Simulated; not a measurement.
# Be2CdO3: from a guess to a relaxed structure, part 3 of 3

The task: take a trial cell of Be2CdO3 to zero force and stress.

DFT PBE, scalar-relativistic, plane waves, PAW.

### Step 5. Spin check on a coarse mesh

input.yaml reads:

```yaml
crystal:
  lattice:
    - [2.5699968857, 0.0, 0.0]
    - [0.0, 2.5699968857, 0.0]
    - [0.0, 0.0, 7.9725676545]
  atoms:
    - { symbol: Be, position: [0.0, 0.0, 0.3459590972] }
    - { symbol: Be, position: [0.0, 0.0, 0.6540409028] }
    - { symbol: Cd, position: [0.0, 0.0, 0.0] }
    - { symbol: O, position: [0.5, 0.5, 0.2069784227], spin: 1.0 }
    - { symbol: O, position: [0.5, 0.5, 0.5], spin: 1.0 }
    - { symbol: O, position: [0.5, 0.5, 0.7930215773], spin: 1.0 }
basis:
  ecutwfc: 420
kpoints:
  mp_grid: { grid: [6, 6, 2] }
hamiltonian:
  xc: pbe
scf:
  occupations: { method: gaussian, width: 0.1 }
  lower_state_search: "off"
output:
  forces: true
  stress: true
  eigenvalues: true
  populations: true
magnetization:
  spin_polarized: true
```

Command:

```
$ dft run input.yaml --threads 1 --pin off --max-ram 2560MiB --backend cpu --events-out ev --progress --plain --runs-dir out
```

The log of the run, cut to the lines that bear on the results:

```text
[...]
SCF converged after 17 iterations
Magnetization: 0.0000 μB (21.0000 up, 21.0000 down)
Absolute magnetization: 0.0000 μB (∫|ρ↑−ρ↓|, with the PAW one-centre terms)
Spin contamination: 0.0000 ħ² per cell (⟨S²⟩ above its minimum at these occupations)
[...]
        0.000000       0.021850       0.000000
        0.000000       0.000000       0.359882
  P = ⅓ Tr σ = 0.1345 GPa (1.345 kbar)
--- Band table (eV; the first three rows and the last of 40) ---
[...]
--- Löwdin populations: 6 sites ---
  site symbol       q [e]    m [muB]
     0     Be      0.5257    -0.0000
     1     Be      0.5257    -0.0000
     2     Cd     18.7055    -0.0000
     3      O      7.1554     0.0000
     4      O      7.1648     0.0000
     5      O      7.1554     0.0000
  spilling = 0.018270 (of n_electrons = 42.000000)
```

Run time: 7.9 s. Hardware: 1 thread of Intel Xeon Platinum 8259CL at 2.50GHz (Skylake/Cascade Lake), shared host; peak memory 0.4 GiB.

Per atom:

```tsv
atom	Löwdin electrons
Be1	0.53
Be2	0.53
Cd3	18.71
O4	7.16
O5	7.16
O6	7.16
```

The Löwdin counts miss 0.77 of the 42 electrons, which the atomic orbitals do not span, so they are no charges.

The same cell is solved with trial moments on O. The largest site moment that stays is 0.00 μB and the cell's total 0.00 μB. The workflow keeps spin only above 0.25 μB on a site, so the next run goes without spin.

### Step 6. Full relaxation

The end of the coarse run is made exact in the group found at a tolerance of 0.06 Å and reduced to its primitive cell.

input.yaml reads:

```yaml
crystal:
  lattice:
    - [2.5699968857, 0.0, 0.0]
    - [0.0, 2.5699968857, 0.0]
    - [0.0, 0.0, 7.9725676545]
  atoms:
    - { symbol: Be, position: [0.0, 0.0, 0.3459590972] }
    - { symbol: Be, position: [0.0, 0.0, 0.6540409028] }
    - { symbol: Cd, position: [0.0, 0.0, 0.0] }
    - { symbol: O, position: [0.5, 0.5, 0.2069784227] }
    - { symbol: O, position: [0.5, 0.5, 0.5] }
    - { symbol: O, position: [0.5, 0.5, 0.7930215773] }
basis:
  ecutwfc: 420
kpoints:
  mp_grid: { grid: [14, 14, 6] }
hamiltonian:
  xc: pbe
scf:
  occupations: { method: gaussian, width: 0.1 }
output:
  forces: true
  stress: true
  eigenvalues: true
  write_density: true
  write_potential: true
  elf: true
  volumetric_format: npy
relax:
  adjacent_minimum: "off"
  f_tol: 0.01
  max_steps: 80
  cell: { stress_tol: 0.05 }
```

Command:

```
$ dft run input.yaml --threads 1 --pin off --max-ram 2560MiB --backend cpu --events-out ev --progress --plain --runs-dir out
```

The log of the run, cut to the lines that bear on the results:

```text
Warning: RAYON_NUM_THREADS=1 ignored (pool sized by the plan → 1); use --threads N
[...]
[... 5 set-up lines as earlier in the session ...]
[...]
Crystal: 6 atoms, lattice volume = 52.658 Å³
[...]
    - [1.5990928278220583e-35, 2.569353411349217, 0.0]
    - [0.0, 0.0, 7.9746180886533455]
  atoms:
    - { symbol: Be, position: [-9.391769099482802e-37, -9.757682181280836e-38, 0.346286965521165] }
    - { symbol: Be, position: [-9.391769099482802e-37, 1.9515364362561676e-37, 0.6537130344788352] }
    - { symbol: Cd, position: [-7.891525464110876e-36, -3.903072872512334e-37, 9.632737809511414e-21] }
    - { symbol: O, position: [0.5, 0.5, 0.20711707875635743] }
    - { symbol: O, position: [0.5, 0.5, 0.49999999999999994] }
    - { symbol: O, position: [0.5, 0.5, 0.7928829212436423] }
```

Run time: 1.9 min. Hardware: 1 thread of Intel Xeon Platinum 8259CL at 2.50GHz (Skylake/Cascade Lake), shared host; peak memory 0.51 GiB.

Relaxation path:

| step | energy from step 1 (eV/cell) | largest force component (eV/Å) | pressure (GPa) | volume (Å³) |
| --- | --- | --- | --- | --- |
| 1 | 0.0000 | 0.0391 | -0.01 | 52.66 |
| 2 | -0.0001 | 0.0138 | -0.06 | 52.66 |
| 3 | -0.0001 | 0.0026 | -0.02 | 52.65 |
| 4 | -0.0002 | 0.0008 | -0.01 | 52.65 |
| 5 | -0.0001 | 0.0008 | -0.01 | 52.65 |
| 6 | -0.0001 | 0.0008 | 0.00 | 52.65 |
| 7 | -0.0001 | 0.0008 | 0.00 | 52.65 |

Step 1 is the start. Steps 5, 7 each repeat the geometry before them on a plane-wave basis chosen anew, so the energy can jump there without any move.

|  | before | after | change |
| --- | --- | --- | --- |
| a (Å) | 2.570 | 2.569 | 0.0 % |
| b (Å) | 2.570 | 2.569 | 0.0 % |
| c (Å) | 7.973 | 7.975 | 0.0 % |
| volume (Å³/atom) | 8.78 | 8.77 | 0.0 % |
| shortest distance (Å) | 2.128 | 2.129 | 0.0 % |
| space group (0.01 Å) | P4/mmm | P4/mmm | same |

Forces and stress were held to the start's 16 operations: a distortion of lower symmetry was not tested.

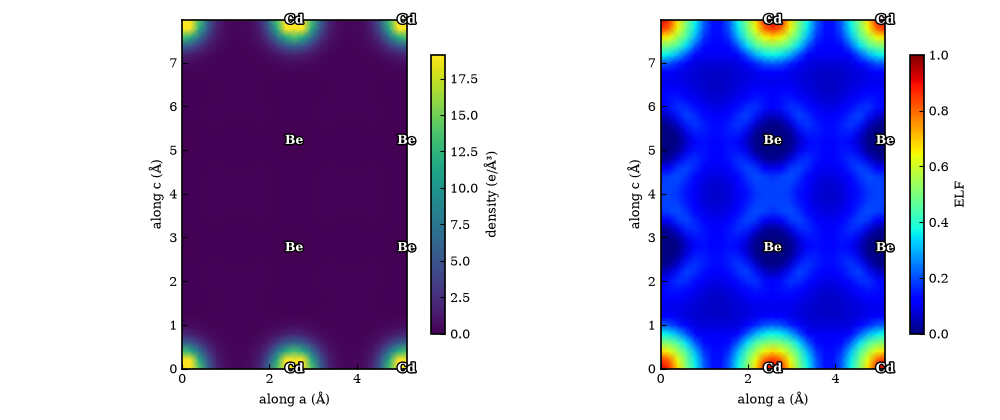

Density (left) and ELF (right) in a lattice plane of the grid's cell (edges 2.57 and 7.97 Å, at 0.000 of the third edge), which holds Be and Cd. Only atoms in the plane are labelled; the density scale stops at 19.12 e/Å³. Both are smooth fields of the valence electrons: close to the nuclei they are not physical.

Outside the cores ELF peaks at 0.84 in the shell around O, 0.6 Å from O.

### Step 7. Results

What follows sums up all 3 parts. Changes of volume or cell count from the first structure of part 1.

| quantity | value |
| --- | --- |
| symmetry at the end (tolerance 0.05 Å) | space group P4/mmm (No. 123) |
| conventional cell | a = 2.569 Å, b = 2.569 Å, c = 7.975 Å, α = 90.00°, β = 90.00°, γ = 90.00° |
| volume | 8.77 Å³/atom |
| energy over the elements (uncorrected; H, N, O, F and Cl as molecules) | -0.63 eV/atom |
| gap on the mesh | none (metal) |

In words: The space group P4/mmm (No. 123) is kept, and the volume per atom shrinks by 33.5 % from the first guess. A negative formation energy is needed for stability but isn't enough; other structures and compounds were not set against it here. No finished test with a distortion of lower symmetry is shown, so the end may be a saddle point. A spin-polarised run here lost its starting moments, which speaks against magnetism, though one start doesn't rule it out. Other magnetic orders were not searched.
